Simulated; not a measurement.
**The hydrogen on a lattice site H_F in K2TiF6 (P-3m1) at charge 0**

How does the lattice of K2TiF6 (P-3m1) respond to H_F at charge 0, and which states lie at the filling edge? The model is a cell of 54 host atoms with 1 F taken out and 1 H put in.

Program: an electronic-structure code. Level of theory: plane-wave PAW DFT, PBEsol; relaxation and single points of a defect supercell. Results are calculated unless marked as measured.

### 1. Starting point

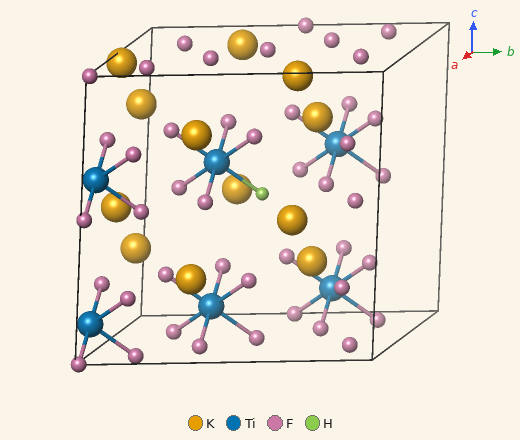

The starting structure, seen slightly off an axis (potassium orange, titanium blue, fluorine pink, hydrogen green). Bonds to atoms that aren't drawn are left out. Some periodic images of atoms are drawn too.

The cell holds 54 atoms: 12 K, 6 Ti, 35 F and 1 H. Its edges and angles: a = 9.892 Å, b = 9.892 Å, c = 9.271 Å, α = 90.0°, β = 90.0°, γ = 120.0°. It derives from K2TiF6 (space group P-3m1). Nearest the centre at fractional (0.667, 0.490, 0.387): H15 at 0.00 Å, Ti36 at 1.87 Å, F50 at 2.60 Å, F48 at 2.60 Å, F17 at 2.69 Å, F12 at 2.69 Å, K6 at 2.81 Å, K1 at 2.88 Å.

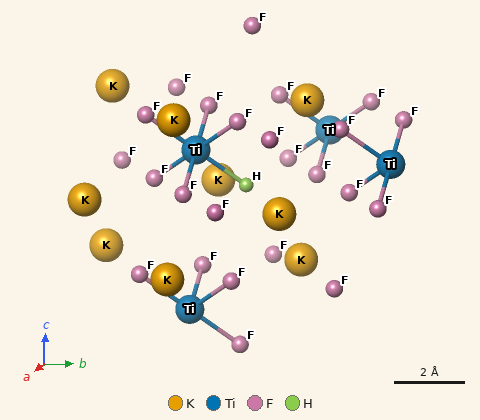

The atoms within 5 Å of the centre.

Structure file:

```xyz
54
Lattice="8.5671 4.9462 0.0000 -8.5671 4.9462 0.0000 0.0000 0.0000 9.2708" Properties=species:S:1:pos:R:3 pbc="T T T"
K    -5.7114    3.2975    3.2439
K     0.0000    3.2975    3.2439
K     5.7114    3.2975    3.2439
K    -2.8557    1.6487    1.3915
K     2.8557    1.6487    1.3915
K     0.0000    6.5950    1.3915
Ti    0.0000    0.0000    0.0000
Ti   -2.8557    4.9462    0.0000
Ti    2.8557    4.9462    0.0000
F     1.3456    0.7769    3.5904
F    -1.5101    5.7231    3.5904
F     4.2013    5.7231    3.5904
F    -1.3456    0.7769    3.5904
F    -4.2013    5.7231    3.5904
H     1.5101    5.7231    3.5904
F    -2.8557    3.3924    3.5904
F     2.8557    3.3924    3.5904
F     0.0000    8.3386    3.5904
F     0.0000    1.5538    1.0450
F    -2.8557    6.5000    1.0450
F     2.8557    6.5000    1.0450
F    -4.2013    4.1693    1.0450
F     1.5101    4.1693    1.0450
F     7.2215    4.1693    1.0450
F    -7.2215    4.1693    1.0450
F    -1.5101    4.1693    1.0450
F     4.2013    4.1693    1.0450
K    -5.7114    3.2975    7.8793
K     0.0000    3.2975    7.8793
K     5.7114    3.2975    7.8793
K    -2.8557    1.6487    6.0269
K     2.8557    1.6487    6.0269
K     0.0000    6.5950    6.0269
Ti    0.0000    0.0000    4.6354
Ti   -2.8557    4.9462    4.6354
Ti    2.8557    4.9462    4.6354
F     1.3456    0.7769    8.2258
F    -1.5101    5.7231    8.2258
F     4.2013    5.7231    8.2258
F    -1.3456    0.7769    8.2258
F    -4.2013    5.7231    8.2258
F     1.5101    5.7231    8.2258
F    -2.8557    3.3924    8.2258
F     2.8557    3.3924    8.2258
F     0.0000    8.3386    8.2258
F     0.0000    1.5538    5.6804
F    -2.8557    6.5000    5.6804
F     2.8557    6.5000    5.6804
F    -4.2013    4.1693    5.6804
F     1.5101    4.1693    5.6804
F     7.2215    4.1693    5.6804
F    -7.2215    4.1693    5.6804
F    -1.5101    4.1693    5.6804
F     4.2013    4.1693    5.6804
```

Screening for the image-charge correction: ε∞ = (2.35, 2.35, 2.30), ε0 = (9.46, 9.46, 10.69), from a response run on this crystal (DFPT, PBEsol) at that run's own cell.

The cell's shortest repeat is 9.3 Å.

### 2. Relaxation, PBEsol

Random displacements of about 0.05 Å break the site symmetry at the start, so that the relaxation can reach a distorted minimum if there is one. Forces are taken at one point at (¼, ¼, ¼).

q0.relax/input.yaml reads:

```yaml
crystal:
  lattice:
    - [8.56710139, 4.94621829, 0.0]
    - [-8.56710139, 4.94621829, 0.0]
    - [0.0, 0.0, 4.63539788]
  atoms:
    - { symbol: K, position: [0.0, 0.66666667, 0.69981213] }
    - { symbol: K, position: [0.33333333, 0.33333333, 0.69981213] }
    - { symbol: K, position: [0.66666667, 0.0, 0.69981213] }
    - { symbol: K, position: [0.0, 0.33333333, 0.30018787] }
    - { symbol: K, position: [0.33333333, 0.0, 0.30018787] }
    - { symbol: K, position: [0.66666667, 0.66666667, 0.30018787] }
    - { symbol: Ti, position: [0.0, 0.0, 0.0] }
    - { symbol: Ti, position: [0.33333333, 0.66666667, 0.0] }
    - { symbol: Ti, position: [0.66666667, 0.33333333, 0.0] }
    - { symbol: F, position: [0.15707123, 0.0, 0.77455413] }
    - { symbol: F, position: [0.49040457, 0.66666667, 0.77455413] }
    - { symbol: F, position: [0.8237379, 0.33333333, 0.77455413] }
    - { symbol: F, position: [0.0, 0.15707123, 0.77455413] }
    - { symbol: F, position: [0.33333333, 0.8237379, 0.77455413] }
    - { symbol: F, position: [0.66666667, 0.49040457, 0.77455413] }
    - { symbol: F, position: [0.1762621, 0.50959543, 0.77455413] }
    - { symbol: F, position: [0.50959543, 0.1762621, 0.77455413] }
    - { symbol: F, position: [0.84292877, 0.84292877, 0.77455413] }
    - { symbol: F, position: [0.15707123, 0.15707123, 0.22544587] }
    - { symbol: F, position: [0.49040457, 0.8237379, 0.22544587] }
    - { symbol: F, position: [0.8237379, 0.49040457, 0.22544587] }
    - { symbol: F, position: [0.1762621, 0.66666667, 0.22544587] }
    - { symbol: F, position: [0.50959543, 0.33333333, 0.22544587] }
    - { symbol: F, position: [0.84292877, 0.0, 0.22544587] }
    - { symbol: F, position: [0.0, 0.84292877, 0.22544587] }
    - { symbol: F, position: [0.33333333, 0.50959543, 0.22544587] }
    - { symbol: F, position: [0.66666667, 0.1762621, 0.22544587] }
  supercell: [1, 1, 2]
  defects: [{ substitution: { at: 14, symbol: H } }]
basis:
  ecutwfc: 420
  xc_grid: 2
hamiltonian:
  xc: pbesol
kpoints:
  mp_grid: { grid: [1, 1, 1], shift: [0.25, 0.25, 0.25] }
scf:
  occupations: { method: fixed }
  max_iter: 60
output:
  forces: true
  charged_corrections: { epsilon: [2.35, 2.35, 2.3], static_epsilon: [9.46, 9.46, 10.69] }
relax:
  f_tol: 0.02
  max_steps: 80
  random_displacement: { amplitude: 0.05, seed: 6686 }
checkpoint:
  write: "../q0.relax.run"
  compress: false
  write_wavefunctions: true
  write_every: 100000
```

The run is started by

```sh
$ dft run input.yaml --threads 4 --pin off --max-ram 7536MiB --backend cpu --events-out ev --progress --plain --runs-dir out
```

Numbers of over 12 decimals in the logs are rounded to 6 here.

Log:

```text
[... repeated set-up lines and file paths are left out, and long positions are rounded to six places ...]
Engine: dft, aarch64-unknown-linux-gnu
Pseudopotentials: kind: paw
Pseudopotential: K, paw, valence charge 9, recommended cutoff 420 eV (normal), K.paw
Pseudopotential: Ti, paw, valence charge 12, recommended cutoff 420 eV (normal), Ti.paw
Pseudopotential: F, paw, valence charge 7, recommended cutoff 420 eV (normal), F.paw
Pseudopotential: H, paw, valence charge 1, recommended cutoff 420 eV (normal), H.paw
Functional definition: PBEsol
  exchange = pbesol_x
  correlation = pbesol_c
Crystal: 54 atoms, lattice volume = 785.695 Å³
Basis set: ecut = 420 eV, 15427 PW (Γ), exchange–correlation on 144×144×128 points (8 copies of the dense FFT grid, shifted against one another)
Bands: 267, of which v1, the nominal top of the filled ones, is band 213 counted from 1 (212 counted from 0)
Symmetry: 1 space group operations
k-points: 1
Non-local potential: K, projectors of the file, l = 0: 3, l = 1: 2, l = 2: 2
Non-local potential: Ti, projectors of the file, l = 0: 3, l = 1: 2, l = 2: 3, l = 3: 1
Non-local potential: F, projectors of the file, l = 0: 2, l = 1: 2, l = 2: 1
Non-local potential: H, projectors of the file, l = 0: 2, l = 1: 1
PAW form: soft (Blöchl's): semilocal exchange-correlation on the pseudo side does not see the compensation charge
PAW frozen core: K, regenerated for the run's functional, and the local potential with it (the file was generated under x = pbe(κ = 0.804, μ = 0.219515), c = pbe(β = 0.066725))
PAW frozen core: Ti, regenerated for the run's functional, and the local potential with it (the file was generated under x = pbe(κ = 0.804, μ = 0.219515), c = pbe(β = 0.066725))
PAW frozen core: F, regenerated for the run's functional, and the local potential with it (the file was generated under x = pbe(κ = 0.804, μ = 0.219515), c = pbe(β = 0.066725))
PAW one-centre angular grid: K, 110 points (default); XC on 64 Gauss nodes
PAW one-centre angular grid: Ti, 590 points (default); XC on 64 Gauss nodes
PAW one-centre angular grid: F, 110 points (default); XC on 64 Gauss nodes
PAW one-centre angular grid: H, 110 points (default); XC on 64 Gauss nodes
Initial density: superposition of atomic densities (neutral atoms: chi_scale 0, normalization atom), corrected by the library's trained network
Initial wavefunctions: pseudopotential atomic-orbital guess
Functional: x = pbesol(κ = 0.804, μ = 0.123457), c = pbesol(β = 0.046)
SCF iter   1: F=—  HF=-61140.553897 eV  |F-HF|=—  |Δ(HF+E_count)|=         —  Δρ=1.36e-2  dr2=1.00e0  ethr=1.77e-3  ⟨swp⟩=4.0  Hψ=868  notcnv=0  defer=41
preconditioner: auto → Resta (q_TF=auto, 2.464 Å⁻¹)  ε∞=3.9  [insulator: Δε(μ)=2.588 eV  Ē_g=14.599 eV  n_scr=198 (ndim 8)  ℏωp=24.9 eV  f_vac=0.078  ε∞_Penn≈3.9]
SCF iter   2: F=—  HF=-61140.341112 eV  |F-HF|=—  |Δ(HF+E_count)|=   2.13e-1  Δρ=5.18e-3  dr2=1.82e-1  ethr=2.35e-4  ⟨swp⟩=2.0  Hψ=464  notcnv=0  defer=46
SCF iter   3: F=—  HF=-61140.304976 eV  |F-HF|=—  |Δ(HF+E_count)|=   3.61e-2  Δρ=1.40e-3  dr2=1.24e-2  ethr=4.27e-5  ⟨swp⟩=3.0  Hψ=443  notcnv=0  defer=52
SCF iter   4: F=—  HF=-61140.303584 eV  |F-HF|=—  |Δ(HF+E_count)|=   1.39e-3  Δρ=5.05e-4  dr2=1.87e-3  ethr=2.90e-6  ⟨swp⟩=2.0  Hψ=388  notcnv=0  defer=52
SCF iter   5: F=—  HF=-61140.303849 eV  |F-HF|=—  |Δ(HF+E_count)|=   2.66e-4  Δρ=3.22e-4  dr2=8.15e-4  ethr=4.38e-7  ⟨swp⟩=2.0  Hψ=438  notcnv=0  defer=51
SCF iter   6: F=—  HF=-61140.303738 eV  |F-HF|=—  |Δ(HF+E_count)|=   1.11e-4  Δρ=7.80e-5  dr2=5.24e-5  ethr=1.91e-7  ⟨swp⟩=2.0  Hψ=438  notcnv=0  defer=44
SCF iter   7: F=—  HF=-61140.303756 eV  |F-HF|=—  |Δ(HF+E_count)|=   1.73e-5  Δρ=4.18e-5  dr2=1.40e-5  ethr=2.35e-9  ⟨swp⟩=4.0  Hψ=783  notcnv=0
SCF iter   8: F=-61140.303753 eV  HF=-61140.303755 eV  |F-HF|=1.73e-6  |Δ(HF+E_count)|=   3.95e-7  Δρ=1.85e-5  dr2=3.06e-6  ethr=2.35e-9  ⟨swp⟩=4.0  Hψ=782  notcnv=0
SCF 1 converged in 8 iterations: F = -61140.303753 eV  dr2 = 3.06e-6
  greatest PAW one-centre occupation: 0.999 electrons in one spin orbital (limit 2), on the Ti atom at site 34 (counted from 0), in its partial waves of l = 0
relax step   1: F+E_penalty+E_count = -61140.30375342 eV  Δ(F+E_penalty+E_count) = +0.000e0 eV  max|allowed force component| = 2.125e0 eV/Å  Δτ_max = 0.0000 Å  (8 SCF iters, dr2 threshold 1.00e-5 eV, accepted)
[... the SCF cycles and remarks between the steps are left out from here to the last step ...]
relax step   2: F+E_penalty+E_count = -61140.73333151 eV  Δ(F+E_penalty+E_count) = -4.296e-1 eV  max|allowed force component| = 7.696e-1 eV/Å  Δτ_max = 0.1926 Å  (8 SCF iters, dr2 threshold 1.00e-4 eV, accepted)
relax step   3: F+E_penalty+E_count = -61140.95487073 eV  Δ(F+E_penalty+E_count) = -2.215e-1 eV  max|allowed force component| = 1.788e-1 eV/Å  Δτ_max = 0.2000 Å  (8 SCF iters, dr2 threshold 3.70e-5 eV, accepted)
relax step   4: F+E_penalty+E_count = -61140.98088732 eV  Δ(F+E_penalty+E_count) = -2.602e-2 eV  max|allowed force component| = 9.094e-2 eV/Å  Δτ_max = 0.1334 Å  (8 SCF iters, dr2 threshold 2.00e-6 eV, accepted)
relax step   5: F+E_penalty+E_count = -61140.98639152 eV  Δ(F+E_penalty+E_count) = -5.504e-3 eV  max|allowed force component| = 1.635e-2 eV/Å  Δτ_max = 0.0586 Å  (8 SCF iters, dr2 threshold 5.17e-7 eV, accepted)
iter 1 solved again at ethr=2.61e-11 eV; its pass at ethr=3.10e-3 eV (dr2=1.11e-7 eV) is discarded
SCF iter   1: F=—  HF=-61140.986584 eV  |F-HF|=—  |Δ(HF+E_count)|=         —  Δρ=3.71e-6  dr2=1.11e-7  ethr=2.61e-11  ⟨swp⟩=1.0  Hψ=645  notcnv=0  defer=36
SCF iter   2: F=—  HF=-61140.986392 eV  |F-HF|=—  |Δ(HF+E_count)|=   1.93e-4  Δρ=1.67e-6  dr2=3.70e-8  ethr=2.35e-11  ⟨swp⟩=2.0  Hψ=923  notcnv=0
SCF iter   3: F=-61140.986392 eV  HF=-61140.986392 eV  |F-HF|=1.73e-9  |Δ(HF+E_count)|=   5.38e-9  Δρ=9.95e-7  dr2=1.78e-8  ethr=8.68e-12  ⟨swp⟩=2.0  Hψ=693  notcnv=0
SCF 6 converged in 3 iterations: F = -61140.986392 eV  dr2 = 1.78e-8
relax step   6: F+E_penalty+E_count = -61140.98639157 eV  Δ(F+E_penalty+E_count) = -4.488e-8 eV  max|allowed force component| = 1.635e-2 eV/Å  Δτ_max = 0.0000 Å  (3 SCF iters, accepted)
NSCF: frozen V_eff on 1 k-points
the band table was solved once a step of the walk had ended and its energy, with any forces and stress, was formed, with the checks that follow a solve (1106 applications of the Hamiltonian). They found nothing against the state; [...]
SCF converged after 3 iterations
Free energy (F): -61140.986392 eV
Harris-Foulkes:  -61140.986392 eV  (|F-HF|=1.73e-9)
Internal energy: -61140.986392 eV  (E = F + TS)
E sigma→0 (E₀):  -61140.986392 eV
Fermi energy:    3.751864 eV
--- Per-component energies (eV) ---
  E_band       = -4016.310562
  E_kinetic    = 11901.523235
  E_local      = -36199.964676  (includes V_loc(G=0)·N_el)
  E_nonlocal   = 2757.944213
  E_hartree    = 13715.506402
  E_xc         = -4952.076070
  E_vxc        = -6265.393923  (∫ρ·V_xc dr)
  E_paw        = -22030.101687  (= ΣΔE_a)
  E_vpaw       = -3641.502695  (= ΣTr[D̂ρ^β])
  E_aug_tail   = 0.069449  (compensation charges beyond the density's cutoff)
  E_ewald      = -26337.503678
  E_core_change = 3.616420  (= ΣΔE_core)
  E_smearing   = -0.000000  (= −TS)
  E_closure    = -0.000000  (closes the sum)
  Σ components = -61140.986392   (vs F -61140.986392, Δ=0.00e0)
--- Forces (eV/Å), atoms counted from 1 ---
  atom   1  K     -0.00126738     0.00175957    -0.00406433
  atom   2  K     -0.00214703    -0.00049922    -0.00101411
  [... 3 atoms left out ...]
  atom   6  K     -0.00151938     0.00238014    -0.00494167
  [... 5 atoms left out ...]
  atom  12  F      0.00040794    -0.00097811     0.00208861
  [... 2 atoms left out ...]
  atom  15  H      0.00175994    -0.00475702     0.01010097
  [... 1 atom left out ...]
  atom  17  F      0.00191824    -0.00081937     0.00197271
  [... 5 atoms left out ...]
  atom  23  F      0.01003026     0.00886277    -0.00204569
  [... 12 atoms left out ...]
  atom  36  Ti    -0.00440252     0.00033751     0.01075360
  [... 11 atoms left out ...]
  atom  48  F     -0.00486101    -0.01146864    -0.00180743
  [... 1 atom left out ...]
  atom  50  F      0.00763566     0.00952029     0.00027777
  [... 4 atoms left out ...]
  max |Σ_I F_I| component: 1.92e-5 eV/Å
--- Band table (eV) ---
  k-point 0: bands = ["-53.3429", "-53.3420", "-53.3408", "-53.3378", [... 259 left out ...] "12.9121", "12.9357", "12.9484", "13.0057"]
--- Relaxed structure (6 steps of the walk, 6 accepted, 0 SCFs on fresh bases) ---
  F+E_penalty+E_count = -61140.98639157 eV   max|allowed force component| = 1.635e-2 eV/Å
  atoms:
    - { symbol: K, position: [-0.000681, 0.664577, 0.350613] }
    - { symbol: K, position: [0.333151, 0.331522, 0.350168] }
    [... 3 atoms left out ...]
    - { symbol: K, position: [0.666225, 0.667240, 0.148253] }
    [... 5 atoms left out ...]
    - { symbol: F, position: [0.823211, 0.335674, 0.385854] }
    [... 2 atoms left out ...]
    - { symbol: H, position: [0.667900, 0.479495, 0.387513] }
    [... 1 atom left out ...]
    - { symbol: F, position: [0.508648, 0.180229, 0.385469] }
    [... 5 atoms left out ...]
    - { symbol: F, position: [0.509974, 0.335877, 0.112471] }
    [... 12 atoms left out ...]
    - { symbol: Ti, position: [0.666291, 0.331768, 0.501011] }
    [... 11 atoms left out ...]
    - { symbol: F, position: [0.822057, 0.494703, 0.607743] }
    [... 1 atom left out ...]
    - { symbol: F, position: [0.511530, 0.341377, 0.607170] }
    [... 4 atoms left out ...]
```

The job ended after 58 s (4 threads of Arm Neoverse V2, shared host; peak memory 1.4 GiB).

Relaxation path:

```
step  energy less that of the first step (eV)  largest force component (eV/Å)
   1                                   0.0000                          2.1246
   2                                  -0.4296                          0.7696
   3                                  -0.6511                          0.1788
   4                                  -0.6771                          0.0909
   5                                  -0.6826                          0.0163
   6                                  -0.6826                          0.0163
```

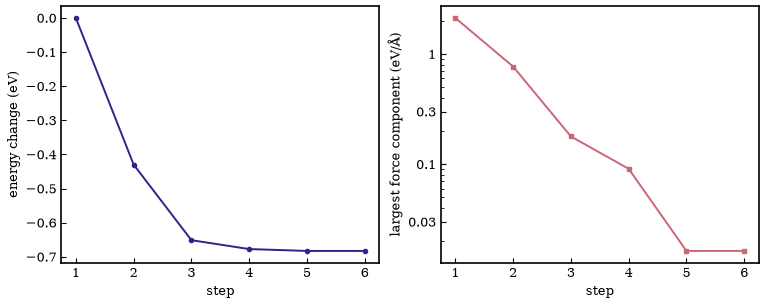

Energy and largest force along the relaxation.

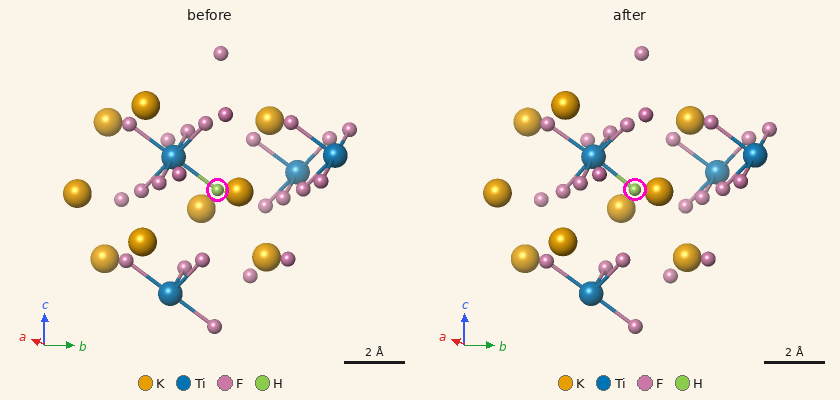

Before and after: the atoms that start within 5 Å of the centre. H15, which moves most, is ringed if it is among them.

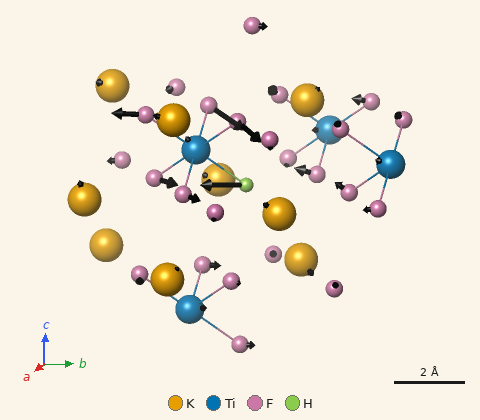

Displacements in the relaxation from the typed sites near the centre, exaggerated, the mean shift taken out; the longest in the cell stands for 0.11 Å.

The atoms that moved most (Å, from the sites as typed, ahead of the random displacement, the mean shift of all atoms taken out):

```
atom      dx      dy      dz  length
 H15   0.102  -0.043   0.004   0.111
 F50  -0.055   0.054  -0.050   0.092
 F48  -0.053   0.018  -0.044   0.072
 F54   0.052  -0.044   0.002   0.068
 F17  -0.044   0.020  -0.015   0.051
 F11   0.035  -0.024   0.012   0.044
 F44  -0.039   0.013  -0.011   0.042
 F47   0.031  -0.017   0.006   0.036
```

The largest force component ends at 0.0163 eV/Å, within the tolerance of 0.02 eV/Å. The energy fell by 0.68 eV, counted from the randomly displaced start.

Neighbours of H15 at the end:

```
atom  distance (Å)
Ti36         1.794
 F48         2.507
 F50         2.509
 F12         2.563
 F17         2.566
  K1         2.866
  K2         2.895
  K6         2.898
 F21         2.955
 F23         2.957
```

(Continued in part 2 of 2.)

[Logs are printed without paths, hosts, clocks, repeated set-up lines and the standing remarks that a program may print on its own settings, such as how far it seeks lower states.]

[Hosts, paths, dates, database ids (printed as entryN), source tags and the programs' standing remarks are cut or masked in the printed files.]

[A defect's name tells the site on which it was built; relaxed atoms can leave that site.]

[For some hosts the program warned that the k-mesh of the response run may be too coarse for force constants and the static dielectric constant; such warnings are not shown here.]
